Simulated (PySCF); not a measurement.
# B2PLYP/cc-pVDZ run of CH3NOSSi (SMILES [H]/N=C1/S[SiH]1O)

What is the vertical ionisation energy of CH3NOSSi at B2PLYP/cc-pVDZ? Input form: a Python script.

The results are computed with PySCF 2.14.0.

## (1) The molecule

CH3NOSSi has 8 atoms, charge 0, and is taken as a singlet. As SMILES, `[H]/N=C1/S[SiH]1O`. The shape is that of a PBE0-D4/def2-TZVP optimisation. This is one conformer, not always the lowest.

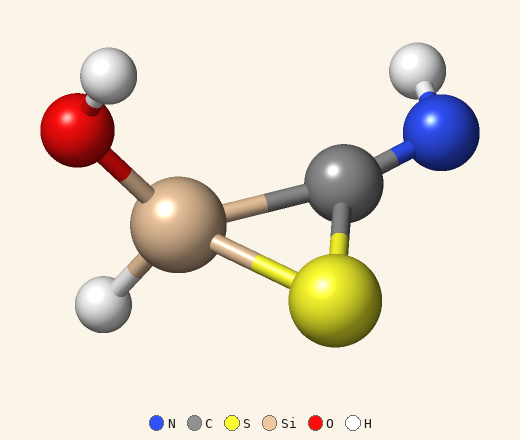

Viewed from a chosen angle; nitrogen blue, carbon grey, sulfur yellow, silicon light orange, oxygen red, hydrogen white.

## (2) A single-point energy at B2PLYP/cc-pVDZ

File run.py:

```python
from pyscf import gto, dft, mp

molecule = gto.M(
    atom=[
    ('N', (0.190900, 1.673800, 1.393300)),
    ('C', (0.219800, 0.565600, 0.811600)),
    ('S', (-0.007900, -1.092800, 1.554500)),
    ('Si', (0.323000, -0.715300, -0.484600)),
    ('O', (-0.831600, -0.972800, -1.603400)),
    ('H', (0.347300, 2.431900, 0.729100)),
    ('H', (1.597600, -1.091500, -1.118200)),
    ('H', (-1.746800, -0.856000, -1.337900)),
],
    basis='cc-pvdz',
    verbose=4,
    max_memory=1860,
)

ks = dft.RKS(molecule)
ks.xc = '0.53*HF + 0.47*B88, 0.73*LYP'
ks.conv_tol = 1e-10
ks.grids.level = 7
ks.kernel()
if not ks.converged:
    ks = ks.newton().run(ks.mo_coeff, ks.mo_occ)

pt = mp.MP2(ks, frozen=13).run()
e_tot = ks.e_tot + 0.27 * pt.e_corr
print('PT2 part  %.8f' % (0.27 * pt.e_corr))
print(f'total energy: {e_tot:.8f} hartree')
```

On the command line:

```
$ OMP_NUM_THREADS=1 python run.py
```

Output:

```text
PySCF version 2.14.0

[INPUT] num. atoms = 8
[INPUT] num. electrons = 54
[INPUT] charge = 0
[INPUT] spin (= nelec alpha-beta = 2S) = 0
[INPUT] symmetry False subgroup None
[INPUT] Mole.unit = angstrom
[INPUT] Symbol           X                Y                Z      unit          X                Y                Z       unit  Magmom
[INPUT]  1 N      0.190900000000   1.673800000000   1.393300000000 AA    0.360748717179   3.163023587297   2.632955409357 Bohr   0.0
[INPUT]  2 C      0.219800000000   0.565600000000   0.811600000000 AA    0.415361802179   1.068829096054   1.533701722697 Bohr   0.0
[INPUT]  3 S     -0.007900000000  -1.092800000000   1.554500000000 AA   -0.014928836384  -2.065092708925   2.937579260636 Bohr   0.0
[INPUT]  4 Si     0.323000000000  -0.715300000000  -0.484600000000 AA    0.610381538235  -1.351721096901  -0.915761279964 Bohr   0.0
[INPUT]  5 O     -0.831600000000  -0.972800000000  -1.603400000000 AA   -1.571496245188  -1.838325573977  -3.029986868128 Bohr   0.0
[INPUT]  6 H      0.347300000000   2.431900000000   0.729100000000 AA    0.656301883061   4.595624962330   1.377799317420 Bohr   0.0
[INPUT]  7 H      1.597600000000  -1.091500000000  -1.118200000000 AA    3.019026456605  -2.062636064963  -2.113091752489 Bohr   0.0
[INPUT]  8 H     -1.746800000000  -0.856000000000  -1.337900000000 AA   -3.300973594390  -1.617605562628  -2.528264582056 Bohr   0.0

nuclear repulsion = 272.12073497801
number of shells = 34
number of NR pGTOs = 181
number of NR cGTOs = 93
basis = cc-pvdz
ecp = {}

******** <class 'pyscf.dft.rks.RKS'> ********
method = RKS
initial guess = minao
damping factor = 0
level_shift factor = 0
DIIS = <class 'pyscf.scf.diis.CDIIS'>
diis_start_cycle = 1
diis_space = 8
diis_damp = 0
SCF conv_tol = 1e-10
SCF conv_tol_grad = None
SCF max_cycles = 50
direct_scf = True
direct_scf_tol = 1e-13
XC library pyscf.dft.libxc version 7.0.0
    S. Lehtola, C. Steigemann, M. J.T. Oliveira, and M. A.L. Marques.,  SoftwareX 7, 1–5 (2018)
XC functionals = 0.53*HF + 0.47*B88, 0.73*LYP
    A. D. Becke.,  Phys. Rev. A 38, 3098 (1988)
    C. Lee, W. Yang, and R. G. Parr.,  Phys. Rev. B 37, 785 (1988)
    B. Miehlich, A. Savin, H. Stoll, and H. Preuss.,  Chem. Phys. Lett. 157, 200 (1989)
radial grids:
    Treutler-Ahlrichs [JCP 102, 346 (1995); DOI:10.1063/1.469408] (M4) radial grids

becke partition: Becke, JCP 88, 2547 (1988); DOI:10.1063/1.454033
pruning grids: <function nwchem_prune>
grids dens level: 7
symmetrized grids: False
atomic radii adjust function: <function treutler_atomic_radii_adjust>
small_rho_cutoff = 0
Set gradient conv threshold to 1e-05
Initial guess from minao.
tot grids = 580912
init E= -857.74293768399
  HOMO = -0.25307074016317  LUMO = -0.0582084258407116  gap/eV = 5.30247
cycle= 1 E= -856.824463547916  delta_E= 0.918  |g|= 0.697  |ddm|= 2.73
  HOMO = -0.267370096186987  LUMO = 0.00950459853660668  gap/eV = 7.53414
cycle= 2 E= -856.785174765321  delta_E= 0.0393  |g|= 0.846  |ddm|= 1.07
  HOMO = -0.284067667216737  LUMO = 0.0236823650317817  gap/eV = 8.37430
cycle= 3 E= -856.93024981222  delta_E= -0.145  |g|= 0.0717  |ddm|=  0.6
  HOMO = -0.290902037807975  LUMO = 0.0201068476151782  gap/eV = 8.46298
cycle= 4 E= -856.931409591492  delta_E= -0.00116  |g|= 0.0435  |ddm|= 0.0926
  HOMO = -0.291474416114744  LUMO = 0.0213756446687436  gap/eV = 8.51308
cycle= 5 E= -856.9318650517  delta_E= -0.000455  |g|= 0.00829  |ddm|= 0.0407
  HOMO = -0.290451908504461  LUMO = 0.0225198632684305  gap/eV = 8.51640
cycle= 6 E= -856.931888889987  delta_E= -2.38e-05  |g|= 0.00441  |ddm|= 0.0132
  HOMO = -0.290961914160999  LUMO = 0.0222914815287707  gap/eV = 8.52406
cycle= 7 E= -856.931895239662  delta_E= -6.35e-06  |g|= 0.00118  |ddm|= 0.00611
  HOMO = -0.291000138617836  LUMO = 0.0223317319764633  gap/eV = 8.52619
cycle= 8 E= -856.93189605741  delta_E= -8.18e-07  |g|= 0.00031  |ddm|= 0.00292
  HOMO = -0.290993416431502  LUMO = 0.0223573594513238  gap/eV = 8.52671
cycle= 9 E= -856.931896097352  delta_E= -3.99e-08  |g|= 7.99e-05  |ddm|= 0.000581
  HOMO = -0.291004537281585  LUMO = 0.0223471323955216  gap/eV = 8.52673
cycle= 10 E= -856.931896099559  delta_E= -2.21e-09  |g|= 3.08e-05  |ddm|= 0.000159
  HOMO = -0.291002439631841  LUMO = 0.0223496764109758  gap/eV = 8.52675
cycle= 11 E= -856.931896099855  delta_E= -2.96e-10  |g|= 9.79e-06  |ddm|= 3.95e-05
  HOMO = -0.29100231088619  LUMO = 0.0223497130619146  gap/eV = 8.52674
cycle= 12 E= -856.931896099881  delta_E= -2.61e-11  |g|= 3.66e-06  |ddm|= 1.78e-05
  HOMO = -0.291002274001827  LUMO = 0.0223495278176502  gap/eV = 8.52674
Extra cycle  E= -856.931896099891  delta_E= -1.07e-11  |g|= 4.24e-06  |ddm|= 6.42e-06
converged SCF energy = -856.931896099891

******** <class 'pyscf.mp.mp2.RMP2'> ********
nocc = 14, nmo = 80
frozen orbitals 13
E(RMP2) = -857.804036755021  E_corr = -0.872140655130037
E(SCS-RMP2) = -857.77742797526  E_corr = -0.845531875368639
E_corr(same-spin) = -0.231965666293159
E_corr(oppo-spin) = -0.640174988836877
PT2 part  -0.23547798
total energy: -857.16737408 hartree
```

It took 52 s on 1 thread of Arm Neoverse V1, shared host; peak memory 0.49 GiB.

## (3) The doublet cation, same level

File calc.py:

```python
from pyscf import gto, dft, mp

mol = gto.M(
    atom='''
N      0.190900     1.673800     1.393300
C      0.219800     0.565600     0.811600
S     -0.007900    -1.092800     1.554500
Si     0.323000    -0.715300    -0.484600
O     -0.831600    -0.972800    -1.603400
H      0.347300     2.431900     0.729100
H      1.597600    -1.091500    -1.118200
H     -1.746800    -0.856000    -1.337900
''',
    max_memory=1860,
    charge=1,
    spin=1,
    verbose=3,
    basis='cc-pvdz',
)

calc0 = dft.UKS(mol)
calc0.xc = '0.53*HF + 0.47*B88, 0.73*LYP'
calc0.conv_tol = 1e-10
calc0.grids.level = 7
calc0.kernel()
if not calc0.converged:
    calc0 = calc0.newton().run(calc0.mo_coeff, calc0.mo_occ)

pt = mp.MP2(calc0, frozen=13).run()
etot = calc0.e_tot + 0.27 * pt.e_corr
print('PT2 part  %.8f' % (0.27 * pt.e_corr))
print('E = %.10f Eh' % etot)
```

On the command line:

```
$ OMP_NUM_THREADS=1 python calc.py
```

Output:

```text
WARN: HOMO -0.253070740163169 >= LUMO -0.253070740163171

converged SCF energy = -856.607621461741  <S^2> = 0.77530434  2S+1 = 2.0251463
E(UMP2) = -857.481906672409  E_corr = -0.87428521066822
E(SCS-UMP2) = -857.45128954894  E_corr = -0.843668087199019
PT2 part  -0.23605701
E = -856.8436784686 Eh
```

It took 3.1 min on 1 thread of Arm Neoverse V1, shared host; peak memory 0.52 GiB.

## (4) Results

Level: B2PLYP/cc-pVDZ, 13 core orbitals frozen.

| quantity | value |
| --- | --- |
| singlet CH3NOSSi: total energy | -857.16737 Eh |
| singlet CH3NOSSi: dipole moment (SCF part) | 2.66 D |
| singlet CH3NOSSi: HOMO energy (SCF part's orbitals) | -7.92 eV |
| singlet CH3NOSSi: LUMO energy (SCF part's orbitals) | 0.61 eV |
| singlet CH3NOSSi: HOMO–LUMO gap (SCF part's orbitals) | 8.53 eV |
| doublet cation: total energy | -856.84368 Eh |
| doublet cation: HOMO energy (SCF part's orbitals) (highest over α and β) | -14.52 eV |
| doublet cation: LUMO energy (SCF part's orbitals) (lowest over α and β) | -9.67 eV |
| doublet cation: ⟨S²⟩ | 0.775 |
| vertical ionisation energy (to the doublet cation) | 8.808 eV |

In words: Removing an electron at fixed nuclei costs 8.81 eV (850 kJ/mol). −ε(HOMO) before ionisation, 7.92 eV, is 0.89 eV below this ionisation energy. Mulliken charges (singlet CH3NOSSi) run from -0.37 on O5 to +0.59 on Si4. Mulliken charges (doublet cation) run from -0.29 on O5 to +0.71 on Si4.
